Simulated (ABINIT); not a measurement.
# A GW chain in ABINIT: SnS2 (Berndtite-2T), part 3 of 3

Aim: the G0W0 gap of SnS2 (Berndtite-2T) on PBEsol, step by step.

ABINIT 10.8.3; PBEsol and many-body steps on it, plane waves. Known limits of the many-body steps: not at the basis limit; no spin-orbit coupling; coarse k mesh.

So far. Step 3 (Bands along the symmetry lines): The gap is 1.322 eV, −0.044 eV from the run before at this level. Step 4 (Empty states on the mesh, 3×3×2 mesh, 242 bands): On this mesh the gap is 1.819 eV. The earlier step found 1.366 eV, so this mesh misses an edge.

The database entry behind the starting cell differs from later determinations by our own check (c about 0.5 % short), so it need not match the best structure at ambient conditions.

## 5. Screening, 3×3×2 mesh, 220 bands, screening to 179.6 eV

The RPA dielectric matrix is built and inverted for each q.

This step: RPA screening on PBEsol, plane waves, norm-conserving pseudopotentials.

The input, run.abi:

```
acell 3*1.0 Angstrom
rprim 
  3.639000000016 -0.000000000004 0.000000000000
  -1.819500000005 3.151466444388 0.000000000000
  0.000000000000 0.000000000000 5.868000000000
ntypat 2
znucl 50 16
natom 3
typat 1 2 2
xred 
  0.000000000000 0.000000000000 0.000000000000
  0.333333333333 0.666666666667 0.250000000000
  0.666666666667 0.333333333333 0.750000000000
pp_dirpath "pseudos"
pseudos "Sn.upf, S.upf"
ecut 38
ngkpt 3 3 2
nshiftk 1
shiftk 0 0 0
kptopt 1
chksymbreak 0
istwfk *1
occopt 1
irdwfk 1
optdriver 3
nband 220
ecuteps 6.6
inclvkb 2
awtr 1
symchi 1
indata_prefix "in"
outdata_prefix "out"
tmpdata_prefix "tmp"
```

Started as:

```bash
> OMP_NUM_THREADS=1 mpirun -n 4 abinit run.abi > log
```

Numbers of over 12 decimals in the logs are rounded to 6 here.

Output:

```text
.Version 10.8.3 of ABINIT. v10.8.2 released Aug 2026.

 Symmetries : space group P-3 m 1 (#164); Bravais hP (primitive hexag.)
[... echo of the input left out ...]
== DATASET  1 ==================================================================
-   mpi_nproc: 4, omp_nthreads: 1 (-1 if OMP is not activated)

--- !DatasetInfo
iteration_state: {dtset: 1, }
dimensions: {natom: 3, nkpt: 6, mband: 220, nsppol: 1, nspinor: 1, nspden: 1, mpw: 5155, }
cutoff_energies: {ecut:  38.0, pawecutdg:  -1.0, }
electrons: {nelect:   3.40000000E+01, charge:   0.00000000E+00, occopt:   1.00000000E+00, tsmear:   1.00000000E-02, }

 SCREENING: Calculation of the susceptibility and dielectric matrices

 Based on a program developped by R.W. Godby, V. Olevano, G. Onida, and L. Reining.
 Incorporated in ABINIT by V. Olevano, G.-M. Rignanese, and M. Torrent.
.Using double precision arithmetic ; gwpc =  8

[... cell and pseudopotentials left out ...]
--------------------------------------------------------------------------------

 ==== K-mesh for the wavefunctions ====
 Number of points in the irreducible wedge :     6
[... list of points left out ...]
 Together with 12 symmetry operations and time-reversal symmetry
 yields    18 points in the full Brillouin Zone.

 ==== Q-mesh for the screening function ====
 Number of points in the irreducible wedge :     6
[... list of points left out ...]
 Together with 12 symmetry operations and time-reversal symmetry
 yields    18 points in the full Brillouin Zone.

 setmesh: FFT mesh size selected  =    24x   24x   45
          total number of points  =        25920

 vcoul_init : cutoff-mode = AUXILIARY_FUNCTION
 q-points for optical limit:   1
     1)      0.000010    0.000020    0.000030

- screening: taking advantage of time-reversal symmetry
- Maximum band index for partially occupied states nbvw = 17
- Remaining bands to be divided among processors   nbcw = 203
- Number of bands treated by each node ~50

 Number of electrons calculated from density =   34.0000; Expected =   34.0000
 average of density, n =  0.074868
 r_s =    1.4719
 omega_plasma =   26.3939 [eV]

 calculating chi0 at frequencies [eV] :
  1    0.000000E+00    0.000000E+00
  2    0.000000E+00    2.639395E+01

--------------------------------------------------------------------------------
  q-point number  1        q = ( 0.000000, 0.000000, 0.000000) [r.l.u.]
--------------------------------------------------------------------------------
[... chi0 elements left out ...]
 For q-point:  0.000010 0.000020 0.000030
  dielectric constant =  11.8926
  dielectric constant without local fields =  13.7777

  Average fulfillment of the sum rule on Im[epsilon] for q-point    1 :     78.00  [%]
[... wings left out ...]
  q-point number  2        q = ( 0.333333, 0.000000, 0.000000) [r.l.u.]
--------------------------------------------------------------------------------
[... chi0 elements left out ...]
  Average fulfillment of the sum rule on Im[epsilon] for q-point    2 :     81.38  [%]

 [... 4 further q-points ...]
```

Elapsed: 53 s, on 4 MPI ranks of Arm Neoverse V1, shared host; peak memory 1.1 GiB; 3.5 min of CPU time.

This step gave:

* ε∞ with local fields, on this mesh, along the program's q direction: 11.89
* the same without local fields: 13.78
* plasma frequency: 26.39 eV
* plane waves in the screening matrix: 373

Local fields lower ε∞ by 14 %. On a Γ-centred mesh this coarse the value itself is usually too large, while a short band sum pulls it down.

## 6. Self-energy, 3×3×2 mesh, 220 bands, screening to 179.6 eV

The self-energy is evaluated for the states that the input lists, and the levels follow from it, in one-shot runs by the linearised quasiparticle equation.

This step: G0W0 on PBEsol, plane waves, norm-conserving pseudopotentials.

Edit run.abi of step 5 so:

```diff
@@ -24,8 +24,19 @@
 irdwfk 1
-optdriver 3
+optdriver 4
 nband 220
+gwcalctyp 0
+ecutsigx 38
+symsigma 1
+nkptgw 3
+kptgw 
+  0.0000000000 0.0000000000 0.0000000000
+  0.3333333333 0.0000000000 0.5000000000
+  0.0000000000 0.0000000000 0.5000000000
+bdgw 
+  15 19
+  16 19
+  16 19
 ecuteps 6.6
-inclvkb 2
-awtr 1
-symchi 1
+irdscr 1
+ppmodel 1
 indata_prefix "in"
```

Output:

```text
.Version 10.8.3 of ABINIT. v10.8.2 released Aug 2026.

 Symmetries : space group P-3 m 1 (#164); Bravais hP (primitive hexag.)
[... echo of the input left out ...]
== DATASET  1 ==================================================================
-   mpi_nproc: 4, omp_nthreads: 1 (-1 if OMP is not activated)

--- !DatasetInfo
iteration_state: {dtset: 1, }
dimensions: {natom: 3, nkpt: 6, mband: 220, nsppol: 1, nspinor: 1, nspden: 1, mpw: 5155, }
cutoff_energies: {ecut:  38.0, pawecutdg:  -1.0, }
electrons: {nelect:   3.40000000E+01, charge:   0.00000000E+00, occopt:   1.00000000E+00, tsmear:   1.00000000E-02, }

 SIGMA: Calculation of the GW corrections

 Based on a program developped by R.W. Godby, V. Olevano, G. Onida, and L. Reining.
 Incorporated in ABINIT by V. Olevano, G.-M. Rignanese, and M. Torrent.
.Using double precision arithmetic ; gwpc =  8

[... cell and pseudopotentials left out ...]
--------------------------------------------------------------------------------

 ==== K-mesh for the wavefunctions ====
 Number of points in the irreducible wedge :     6
[... list of points left out ...]
 Together with 12 symmetry operations and time-reversal symmetry
 yields    18 points in the full Brillouin Zone.

 ==== Q-mesh for screening function ====
 Number of points in the irreducible wedge :     6
[... list of points left out ...]
 Together with 12 symmetry operations and time-reversal symmetry
 yields    18 points in the full Brillouin Zone.

 vcoul_init : cutoff-mode = AUXILIARY_FUNCTION
 q-points for optical limit:   1
     1)      0.000010    0.000020    0.000030
 setmesh: FFT mesh size selected  =    36x   36x   64
          total number of points  =        82944

 Number of electrons calculated from density =   34.0000; Expected =   34.0000
 average of density, n =  0.074868
 r_s =    1.4719
 omega_plasma =   26.3939 [eV]

 === KS Band Gaps ===
  >>>> For spin  1
   Minimum direct gap =   1.8593 [eV], located at k-point      :   0.0000  0.0000  0.0000
   Fundamental gap    =   1.8187 [eV], Top of valence bands at :   0.0000  0.0000  0.0000
                                       Bottom of conduction at :   0.3333  0.0000  0.5000
 SIGMA fundamental parameters:
 PLASMON POLE MODEL  1
 number of plane-waves for SigmaX                 5155
 number of plane-waves for SigmaC and W            373
 number of plane-waves for wavefunctions          5155
 number of bands                                   220
 number of independent spin polarizations            1
 number of spinorial components                      1
 number of k-points in IBZ                           6
 number of q-points in IBZ                           6
 number of symmetry operations                      12
 number of k-points in BZ                           18
 number of q-points in BZ                           18
 number of frequencies for dSigma/dE                 9
 frequency step for dSigma/dE [eV]                0.25
 number of omega for Sigma on real axis              0
 max omega for Sigma on real axis  [eV]           0.00
 zcut for avoiding poles [eV]                     0.10

 EPSILON^-1 parameters (SCR file):
 dimension of the eps^-1 matrix on file            373
 dimension of the eps^-1 matrix used               373
 number of plane-waves for wavefunctions          5155
 number of bands                                   220
 number of q-points in IBZ                           6
 number of frequencies                               2
 number of real frequencies                          1
 number of imag frequencies                          1

 matrix elements of self-energy operator (all in [eV])

 Perturbative Calculation

--- !SelfEnergy_ee
iteration_state: {dtset: 1, }
kpoint     : [   0.000,    0.000,    0.000, ]
spin       : 1
KS_gap     :    1.859
QP_gap     :    2.892
Delta_QP_KS:    1.033
data: !SigmaeeData |
     Band     E0 <VxcDFT>   SigX SigC(E0)      Z dSigC/dE  Sig(E)    E-E0       E
       15   4.435 -13.574 -16.290   1.903   0.769  -0.300 -14.199  -0.625   3.810
       16   4.435 -13.574 -16.290   1.903   0.769  -0.300 -14.199  -0.625   3.810
       17   4.824 -13.400 -16.051   1.787   0.771  -0.297 -14.067  -0.666   4.158
       18   6.683 -13.131  -8.840  -3.830   0.796  -0.257 -12.764   0.366   7.050
       19   8.331 -11.117  -6.266  -4.361   0.806  -0.240 -10.722   0.395   8.726

--- !SelfEnergy_ee
iteration_state: {dtset: 1, }
kpoint     : [   0.333,    0.000,    0.500, ]
spin       : 1
KS_gap     :    2.369
QP_gap     :    3.349
Delta_QP_KS:    0.980
data: !SigmaeeData |
     Band     E0 <VxcDFT>   SigX SigC(E0)      Z dSigC/dE  Sig(E)    E-E0       E
       16   3.724 -12.645 -15.550   2.035   0.772  -0.295 -13.317  -0.672   3.052
       17   4.274 -13.273 -16.028   1.919   0.769  -0.300 -13.916  -0.643   3.631
       18   6.643 -12.888  -8.910  -3.554   0.794  -0.260 -12.551   0.337   6.979
       19   9.670 -11.087  -6.245  -4.431   0.803  -0.245 -10.757   0.330  10.000

--- !SelfEnergy_ee
iteration_state: {dtset: 1, }
kpoint     : [   0.000,    0.000,    0.500, ]
spin       : 1
KS_gap     :    3.301
QP_gap     :    4.339
Delta_QP_KS:    1.038
data: !SigmaeeData |
     Band     E0 <VxcDFT>   SigX SigC(E0)      Z dSigC/dE  Sig(E)    E-E0       E
       16   4.577 -13.691 -16.363   1.864   0.770  -0.299 -14.313  -0.623   3.954
       17   4.577 -13.691 -16.363   1.864   0.770  -0.299 -14.313  -0.623   3.954
       18   7.878 -13.891  -9.378  -3.986   0.787  -0.270 -13.476   0.415   8.293
       19   8.413 -11.329  -6.435  -4.390   0.806  -0.241 -10.922   0.406   8.819

== END DATASET(S) ==============================================================
================================================================================

 -outvars: echo values of variables after computation  --------
           etotal      0.0000000000E+00
            nband         220
             nkpt           6
          spgroup         164
 [... the other variables as echoed above ...]

 Calculation completed.
```

Elapsed: 40 s, on 4 MPI ranks; peak memory 1.1 GiB; 2.7 min of CPU time.

Numbers from this step:

* G0W0 gap on the points computed: 2.821 eV
* starting gap on the mesh: 1.819 eV
* k of the valence top: 0, 0, 0
* k of the conduction bottom: 0.3333, 0, 0.5
* Z at the valence top: 0.771
* Z at the conduction bottom: 0.794
* least direct G0W0 gap on the computed points: 2.892 eV

The gap on the mesh goes from 1.82 eV to 2.82 eV, a correction of +1.00 eV. The start differs from the 1.37 eV found before because the two sample other k points.

Limits: finite bands, cutoff and mesh; no spin-orbit coupling; coarse k mesh. v1 is the top filled band, c1 the lowest empty one. Levels before and after the correction, in eV, zero at the valence-band top of each column:

|  | conduction bottom | valence top |
| --- | --- | --- |
| Kohn-Sham | 1.82 | 0.00 |
| G0W0 | 2.82 | 0.00 |

|  | level | energy (eV) |
| --- | --- | --- |
| Kohn-Sham | Γ v3-v2 | -0.389 |
| Kohn-Sham | Γ v1 | 0.000 |
| Kohn-Sham | Γ c1 | 1.859 |
| Kohn-Sham | Γ c2 | 3.508 |
| Kohn-Sham | (0.333 0 0.5) v2 | -1.100 |
| Kohn-Sham | (0.333 0 0.5) v1 | -0.550 |
| Kohn-Sham | (0.333 0 0.5) c1 | 1.819 |
| Kohn-Sham | (0.333 0 0.5) c2 | 4.846 |
| G0W0 | Γ v3-v2 | -0.348 |
| G0W0 | Γ v1 | 0.000 |
| G0W0 | Γ c1 | 2.892 |
| G0W0 | Γ c2 | 4.568 |
| G0W0 | (0.333 0 0.5) v2 | -1.106 |
| G0W0 | (0.333 0 0.5) v1 | -0.527 |
| G0W0 | (0.333 0 0.5) c1 | 2.821 |
| G0W0 | (0.333 0 0.5) c2 | 5.842 |

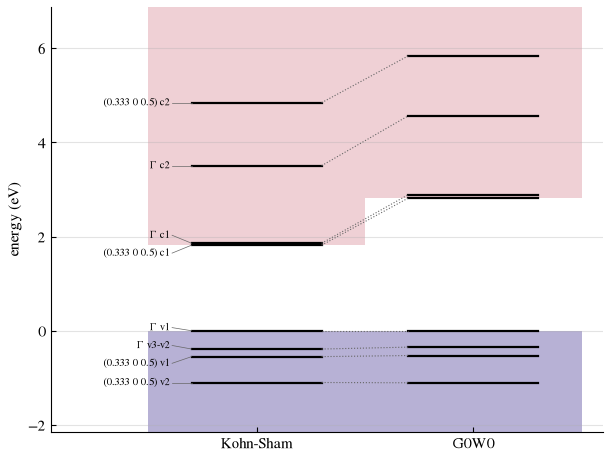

Levels before and after the correction. Shaded: valence and conduction bands.

## 7. Where the time went

Times are wall times on 4 MPI ranks of Arm Neoverse V1, shared host, good to a factor of about two.

| step | time | share | memory (GiB) |
| --- | --- | --- | --- |
| ground state | 30 s | 11 % | 0.36 |
| bands along the symmetry lines | 41 s | 14 % | 0.42 |
| empty states on the mesh | 2 min | 42 % | 0.43 |
| screening | 53 s | 19 % | 1.1 |
| self-energy | 40 s | 14 % | 1.1 |

## 8. What came out

| Quantity | Value |
| --- | --- |
| PBEsol gap | 1.32 eV, indirect |
| G0W0 gap on the mesh | 2.82 eV |
| G0W0 gap over the zone (rigid shift) | 2.32 eV |
| GW settings | 3×3×2 mesh, 220 bands, screening to 179.6 eV, Godby-Needs plasmon pole |
| known limits | not at the basis limit; no spin-orbit coupling; coarse k mesh |

**Reading.** G0W0 moves the gap on the mesh from 1.82 eV to 2.82 eV (+1.00 eV), with Z of 0.77 and 0.79 at the edges. The mesh misses the band edges by 0.50 eV in all; a rigid shift gives 2.32 eV for the zone. Local fields lower the RPA ε∞ on this mesh from 13.78 to 11.89; a Γ-centred mesh this coarse tends to raise both, most where the direct gap is narrow, while a short band sum lowers them. Only 3 of the mesh's irreducible points were corrected, so a valley elsewhere could overtake. The dearest step here is «empty states on the mesh». Bands and cutoff are finite, so the gap is not at the basis limit. The miss can reach some tenths of an eV and take either sign; the mesh is an error of its own. In the G0W0 run levels were corrected at 3 k points alone, so a gap called «on the mesh» is the least over those, and an edge elsewhere would be missed. A denser mesh or path gives a starting gap of 1.32 eV: the GW mesh misses a band edge, so its gaps are not the fundamental one. The 3×3×2 mesh is coarse for this cell, which bears on the long-range parts of exchange and screening. The many-body steps are scalar-relativistic: spin-orbit coupling is not in them.

[Paths, hosts, dates, memory and timing lines, banners, echoed tables and standing remarks are left out of the program output.]

[Logs are printed without paths, hosts, clocks, repeated set-up lines and the standing remarks that a program may print on its own settings, such as how far it seeks lower states.]

[Runs of the session that timed out or met a known fault of the program may be left out.]

[Hosts, paths, dates, database ids (printed as entryN), source tags and the programs' standing remarks are cut or masked in the printed files.]

[G0W0 gaps are taken among the corrected bands and points alone; a level outside them can change the order at an edge.]

[Where the unnamed code stands beside ABINIT at settings called matched, ABINIT's density can come from a denser mesh and the files from another edition; pairs whose starting gaps differed by over 0.03 eV were left out, so agreement reads better than it is.]
